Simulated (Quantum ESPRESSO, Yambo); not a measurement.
# A GW chain in Yambo: ZrS2 (P-3m1), part 3 of 3

Aim: the G0W0 gap of ZrS2 (P-3m1) on PBE, step by step.

Quantum ESPRESSO 7.5 and Yambo 5.3.0; PBE and many-body steps on it, plane waves. Known limits of the many-body steps: not at the basis limit; no spin-orbit coupling.

So far. Step 3 (Bands along the symmetry lines): The gap is 1.023 eV, −0.046 eV from the run before at this level. Step 4 (Empty states on the mesh, 6×6×4 mesh, 87 bands): On this mesh the gap is 1.069 eV.

## Step 6: Screening and self-energy, 6×6×4 mesh, 87 bands, screening to 95.2 eV

G0W0 replaces the xc potential by the self-energy, built once from these orbitals. Only a window of levels is corrected, while the sums run over the empty bands that the input names.

This step: G0W0 on PBE, plane waves, norm-conserving pseudopotentials.

gw1.in

```
HF_and_locXC
gw0
dyson
ppa
em1d
rim_cut
RandQpts= 1000000
RandGvec= 1 RL
EXXRLvcs= 58 Ry
VXCRLvcs= 232 Ry
Chimod= "HARTREE"
% BndsRnXp
 1 | 87 |
%
NGsBlkXp= 7 Ry
% LongDrXp
 1 | 1 | 1 |
%
% GbndRnge
 1 | 87 |
%
DysSolver= "n"
ExtendOut
PPAPntXp= 27.21138 eV
% QPkrange
 1 | 24 | 7 | 15 |
%
```

Launch:

```
> OMP_NUM_THREADS=1 mpirun -n 4 yambo -F gw1.in -J gw1 -C gw1 > gw1.log
```

What it wrote:

```text
 Yambo, version 5.3.0

 [02] CORE Variables Setup
 =========================

  [... cell, symmetries and grids as in the set-up ...]

  [02.05] Energies & Occupations
  ==============================

  [X] === General ===
  [X] Electronic Temperature                        :  0.000000  0.000000 [eV K]
  [X] Bosonic    Temperature                        :  0.000000  0.000000 [eV K]
  [X] Finite Temperature mode                       : no
  [X] El. density                                   :  0.33666E+24 [cm-3]
  [X] Fermi Level                                   :  6.440968 [eV]

  [X] === Gaps and Widths ===
  [X] Conduction Band Min                           :  1.069428 [eV]
  [X] Valence Band Max                              :  0.000000 [eV]
  [X] Filled Bands                                  :  12
  [X] Empty Bands                                   :   13   87
  [X] Direct Gap                                    :  1.627830 [eV]
  [X] Direct Gap localized at k                     :  1
  [X] Indirect Gap                                  :  1.069428 [eV]
  [X] Indirect Gap between kpts                     :   1  12
  [X] Last valence band width                       :  1.702108 [eV]
  [X] 1st conduction band width                     :  1.263477 [eV]

 [03] Transferred momenta grid and indexing
 ==========================================

 IBZ Q-points                                      :  24
 BZ  Q-points                                      :  144

 K/Q-points units:
 rlu = crystal or reduced units; cc = cartesian coordinates; iku = interal k-units

 Q [ 1]         [rlu]:  0.000000  0.000000  0.000000
 Q [ 2]         [rlu]:  0.000000  0.000000  0.250000
 Q [ 3]         [rlu]:  0.000000  0.000000 -0.500000
 Q [ 4]         [rlu]: -0.94945E-18  0.16667       0.0000
 Q [ 5]         [rlu]: -0.94945E-18  0.16667      0.25000
 Q [ 6]         [rlu]: -0.94945E-18  0.16667     -0.50000
 Q [ 7]         [rlu]: -0.18989E-17  0.33333       0.0000
 Q [ 8]         [rlu]: -0.18989E-17  0.33333      0.25000
 Q [ 9]         [rlu]: -0.18989E-17  0.33333     -0.50000
 Q [10]         [rlu]:  0.28483E-17 -0.50000       0.0000
     [... 12 further rows ...]
 Q [23]         [rlu]: -0.18989E-17  0.33333     -0.25000
 Q [24]         [rlu]: -0.166667  0.500000 -0.250000

 [04] Coloumb potential Random Integration (RIM)
 ===============================================

  [04.01] RIM initialization
  ==========================

  * Diagonal components only detected *

  8 x (sBL volume)        :  0.028645 [a.u.]
  sBZ random points       :  1000000
  Points outside the sBZ  :   7980387
  RL volume               :  0.515608 [a.u.]
  Integrated volume       :  0.516875 [a.u.]

  [04.02] RIM integrals
  =====================

  Gamma point sphere radius             :  0.055501 [a.u.]
  Points outside the sphere             :   800066
  [Int_sBZ(q=0) 1/q^2]*(Vol_sBZ)^(-1/3) =:  7.696735
                                 should be <:  7.795600

  Summary of Coulomb integrals for non-metallic bands |Q|[au] RIM/Bare

  Q [1] 0.100000E-4 0.987318 * Q [2] 0.137596 0.989928
  Q [4] 0.173344 1.086767 * Q [5] 0.221317 1.046913
  Q [22] 0.221317 1.047704 * Q [3] 0.275193 1.007135
  Q [13] 0.300241 1.031243 * Q [6] 0.325237 1.014072
  Q [14] 0.330269 1.023796 * Q [7] 0.346689 1.023817
  Q [23] 0.372996 1.019603 * Q [8] 0.372996 1.019297
  Q [15] 0.407279 1.013266 * Q [9] 0.442633 1.012208
  Q [16] 0.458626 1.014626 * Q [24] 0.478822 1.013115
  Q [17] 0.478822 1.012910 * Q [10] 0.520033 1.012294
  Q [18] 0.534854 1.009849 * Q [11] 0.537929 1.011170
  Q [12] 0.588359 1.009100 * Q [19] 0.600483 1.009522
  Q [20] 0.616046 1.008866 * Q [21] 0.660538 1.007649

 [05] Dipoles
 ============

  [05.01] Setup: observables and procedures
  =========================================

  [WARNING] [x,Vnl] slows the Dipoles computation. To neglect it rename the ns.kb_pp file

 [06] Dynamic Dielectric Matrix (PPA)
 ====================================

 [WR./gw1//ndb.pp]---------------------------------------------------------------
  Brillouin Zone Q/K grids (IBZ/BZ)                :   24  144   24  144
  RL vectors                                       :   4559 [WF]
  Coulomb cutoff potential                         : none
  Electronic Temperature                           :  0.000000 [K]
  Bosonic    Temperature                           :  0.000000 [K]
  PPA    diel. fun.  energies                      : Perdew, Burke & Ernzerhof(X)+Perdew, Burke & Ernzerhof(C)
  wavefunctions                                    : Perdew, Burke & Ernzerhof(X)+Perdew, Burke & Ernzerhof(C)
  Global Gauge                                     : length
  X matrix size                                    :  147
  X band range                                     :    1   87
  X e/h energy range                               : -1.000000 -1.000000 [eV]
  X Time ordering                                  : R
  X Hxc Kernel                                     : HARTREE
  X Drude frequency                                :  0.000000  0.000000
  X poles                                          :  100.0000 [o/o]
  RL vectors in the sum                            :   4559
  [r,Vnl] included                                 : yes
  Field direction                                  :  0.577350E-5  0.577350E-5  0.577350E-5
  BZ energy Double Grid                            : no
  BZ energy DbGd points                            : 0
  BZ Q point size factor                           : -1.000000
  X Optical Averaged directions                    : none

 [07] Local Exchange-Correlation + Non-Local Fock
 ================================================

 [VXC] Plane waves :  28651
 [EXS] Plane waves :   3657

 QP @ state[ 1 ] K range:   1  24
 QP @ state[ 1 ] b range:   7  15

 [xc] Functional : Perdew, Burke & Ernzerhof(X)+Perdew, Burke & Ernzerhof(C)
 [xc] LIBXC used to calculate xc functional
  PP Number of Atomic Species                      :  2
  NLCC RL compoments                               :  28651
  PP Number of Atomic Species                      :  2
  NLCC RL compoments                               :  28651

 [xc] E_xc :  -10.44509 [Ha]
      E_xc :  -20.89019 [Ry]

  Local XC kind (lXC) : Perdew, Burke & Ernzerhof(X)+Perdew, Burke & Ernzerhof(C)
  Non-Local XC kind (nlXC) : Hartree-Fock

  Corrections @ K [1] :  [eV]
 <7|nlXC|7> = -15.75779 -0.74374E-17 <7|lXC|7> = -11.55744  0.37763E-15
 <8|nlXC|8> = -16.71274 -0.27022E-16 <8|lXC|8> = -13.57408  0.94408E-16
 <9|nlXC|9> = -16.71283  0.11815E-16 <9|lXC|9> = -13.57407  0.37763E-15
 <10|nlXC|10> = -15.89457 -0.63307E-17 <10|lXC|10> = -13.58302 -0.18882E-15
 <11|nlXC|11> = -15.89455 -0.39660E-17 <11|lXC|11> = -13.58302  0.000000
 <12|nlXC|12> = -15.71203 -0.19492E-17 <12|lXC|12> = -13.26534  0.94408E-16
 <13|nlXC|13> = -8.614372 -0.10839E-17 <13|lXC|13> = -14.00739  0.94408E-16
 <14|nlXC|14> = -8.614350  0.37108E-18 <14|lXC|14> = -14.00739  0.000000
 <15|nlXC|15> = -7.998119 -0.41814E-18 <15|lXC|15> = -13.57527  0.000000

  Corrections @ K [2] :  [eV]
 <7|nlXC|7> = -15.80494 -0.98614E-17 <7|lXC|7> = -11.84417  0.37763E-15
[...]
Corrections @ K [3] :  [eV]
[...]
Corrections @ K [4] :  [eV]
[...]
Corrections @ K [5] :  [eV]
[...]
[... 18 further k-points ...]
  Corrections @ K [24] :  [eV]
[...]
<11|nlXC|11> = -16.21257 -0.35167E-17 <11|lXC|11> = -13.12030 -0.23602E-16
 <12|nlXC|12> = -15.81396 -0.10075E-16 <12|lXC|12> = -12.76237  0.94408E-16
 <13|nlXC|13> = -8.637780  0.30609E-17 <13|lXC|13> = -13.56623  0.000000
 <14|nlXC|14> = -8.351308  0.12612E-17 <14|lXC|14> = -14.21541  0.94408E-16
 <15|nlXC|15> = -8.590160  0.28824E-18 <15|lXC|15> = -15.15047 -0.94408E-16

  [07.01] Hartree-Fock occupations report
  =======================================

  [Hartree-Fock] === General ===
  [Hartree-Fock] Electronic Temperature             :  0.000000  0.000000 [eV K]
  [Hartree-Fock] Bosonic    Temperature             :  0.000000  0.000000 [eV K]
  [Hartree-Fock] Finite Temperature mode            : no
  [Hartree-Fock] El. density                        :  0.33666E+24 [cm-3]
  [Hartree-Fock] Fermi Level                        :  6.440968 [eV]

  [Hartree-Fock] === Gaps and Widths ===
  [Hartree-Fock] Conduction Band Min                :  5.665471 [eV]
  [Hartree-Fock] Valence Band Max                   : -2.426249 [eV]
  [Hartree-Fock] Filled Bands                       :  12
  [Hartree-Fock] Empty Bands                        :   13   87
  [Hartree-Fock] Direct Gap                         :  9.128807 [eV]
  [Hartree-Fock] Direct Gap localized at k          :   8
  [Hartree-Fock] Indirect Gap                       :  8.091720 [eV]
  [Hartree-Fock] Indirect Gap between kpts          :   2  12
  [Hartree-Fock] Last valence band width            :  2.486790 [eV]
  [Hartree-Fock] 1st conduction band width          :  2.603366 [eV]

 [08] Dyson equation: Newton solver
 ==================================

  [08.01] G0W0 (W PPA)
  ====================

  [  GW  ] Bands range     :    1   87
  [GW/PPA] G damping       :  0.100000 [eV]

  QP @ state[ 1 ] K range:   1  24
  QP @ state[ 1 ] b range:   7  15

   Sc/G bands                                       :    1   87
   Sc/G damping                                     :  0.100000 ev
   Sc bands terminator                              : no
   Sx RL components                                 :   3657

   QP @ state[ 1 ] K range                          :   1  24
   QP @ state[ 1 ] b range                          :   7  15
   GF energies kind                                 : Perdew, Burke & Ernzerhof(X)+Perdew, Burke & Ernzerhof(C)
   GF WF`s kind                                     : Perdew, Burke & Ernzerhof(X)+Perdew, Burke & Ernzerhof(C)
   Xs energies kind                                 : Perdew, Burke & Ernzerhof(X)+Perdew, Burke & Ernzerhof(C)
   Xs WF`s kind                                     : Perdew, Burke & Ernzerhof(X)+Perdew, Burke & Ernzerhof(C)

 [11] Game Over & Game summary
```

Numbers from this step:

- G0W0 gap on the mesh: 2.086 eV
- starting gap on the mesh: 1.069 eV
- k of the valence top: 0, 0.1667, 0
- k of the conduction bottom: 0, -0.5, -0.5
- least direct G0W0 gap on the computed points: 2.811 eV
- Z at the valence top: 0.7747
- Z at the conduction bottom: 0.7910

The gap on the mesh goes from 1.07 eV to 2.09 eV, a correction of +1.02 eV.

Limits: finite bands, cutoff and mesh; no spin-orbit coupling. v1 is the top filled band, c1 the lowest empty one. The levels before and after the correction (eV, zero at the valence-band top of each column):

|  | conduction bottom | valence top |
| --- | --- | --- |
| Kohn-Sham | 1.07 | 0.00 |
| G0W0 | 2.09 | 0.00 |

|  | level | energy (eV) |
| --- | --- | --- |
| Kohn-Sham | (0 0.167 0) v4 | -2.570 |
| Kohn-Sham | (0 0.167 0) v3 | -1.445 |
| Kohn-Sham | (0 0.167 0) v2 | -0.623 |
| Kohn-Sham | (0 0.167 0) v1 | 0.000 |
| Kohn-Sham | (0 0.167 0) c1 | 1.686 |
| Kohn-Sham | (0 0.167 0) c2 | 2.330 |
| Kohn-Sham | (0 0.167 0) c3 | 2.764 |
| Kohn-Sham | (0 -0.5 -0.5) v4 | -2.512 |
| Kohn-Sham | (0 -0.5 -0.5) v3 | -2.157 |
| Kohn-Sham | (0 -0.5 -0.5) v2 | -0.928 |
| Kohn-Sham | (0 -0.5 -0.5) v1 | -0.748 |
| Kohn-Sham | (0 -0.5 -0.5) c1 | 1.069 |
| Kohn-Sham | (0 -0.5 -0.5) c2 | 3.272 |
| Kohn-Sham | (0 -0.5 -0.5) c3 | 3.539 |
| G0W0 | (0 0.167 0) v4 | -2.548 |
| G0W0 | (0 0.167 0) v3 | -1.497 |
| G0W0 | (0 0.167 0) v2 | -0.599 |
| G0W0 | (0 0.167 0) v1 | 0.000 |
| G0W0 | (0 0.167 0) c1 | 2.811 |
| G0W0 | (0 0.167 0) c2 | 3.526 |
| G0W0 | (0 0.167 0) c3 | 3.941 |
| G0W0 | (0 -0.5 -0.5) v4 | -2.523 |
| G0W0 | (0 -0.5 -0.5) v3 | -2.185 |
| G0W0 | (0 -0.5 -0.5) v2 | -1.021 |
| G0W0 | (0 -0.5 -0.5) v1 | -0.818 |
| G0W0 | (0 -0.5 -0.5) c1 | 2.086 |
| G0W0 | (0 -0.5 -0.5) c2 | 4.703 |
| G0W0 | (0 -0.5 -0.5) c3 | 4.947 |

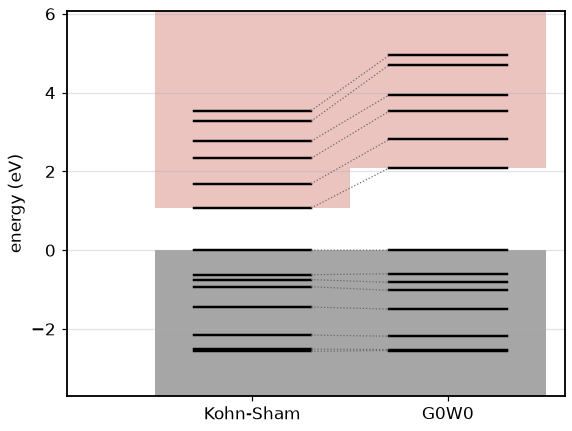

Levels before and after the correction. Shaded: valence and conduction bands.

## Step 7: Where the time went

Times are wall times on the hardware named with each run, good to a factor of about two.

| step | time | memory (GiB) |
| --- | --- | --- |
| ground state | 9.2 s | 0.27 |
| bands along the symmetry lines | 8.6 s | 0.23 |
| empty states on the mesh | 18 s | 0.31 |

## Step 8: Outcome

```
PBE gap                              : 1.02 eV, indirect
G0W0 gap on the mesh                 : 2.09 eV
G0W0 gap over the zone (rigid shift) : 2.04 eV
GW settings                          : 6×6×4 mesh, 87 bands, screening to 95.2 eV, Godby-Needs plasmon pole
known limits                         : not at the basis limit; no spin-orbit coupling
```

G0W0 moves the gap on the mesh from 1.07 eV to 2.09 eV (+1.02 eV), with Z of 0.77 and 0.79 at the edges. The mesh misses the band edges by 0.05 eV in all; a rigid shift gives 2.04 eV for the zone. The dearest step here is «screening and self-energy». Against experiment, by G0W0@PBE: the gap of 2.04 eV lies +0.36 eV from the measured 1.68 eV (indirect, quoted 2022). The calculation has static nuclei and no excitons; a measured gap holds zero-point and thermal motion, which mostly lowers it. Bands and cutoff are finite, so the gap is not at the basis limit. The miss can reach some tenths of an eV and take either sign; the mesh is an error of its own. The many-body steps are scalar-relativistic: spin-orbit coupling is not in them.

[Paths, hosts, dates, memory and timing lines, banners, echoed tables and standing remarks are left out of the program output.]

[Logs are printed without paths, hosts, clocks, repeated set-up lines and the standing remarks that a program may print on its own settings, such as how far it seeks lower states.]

[Runs of the session that timed out or met a known fault of the program may be left out.]

[Hosts, paths, dates, database ids (printed as entryN), source tags and the programs' standing remarks are cut or masked in the printed files.]
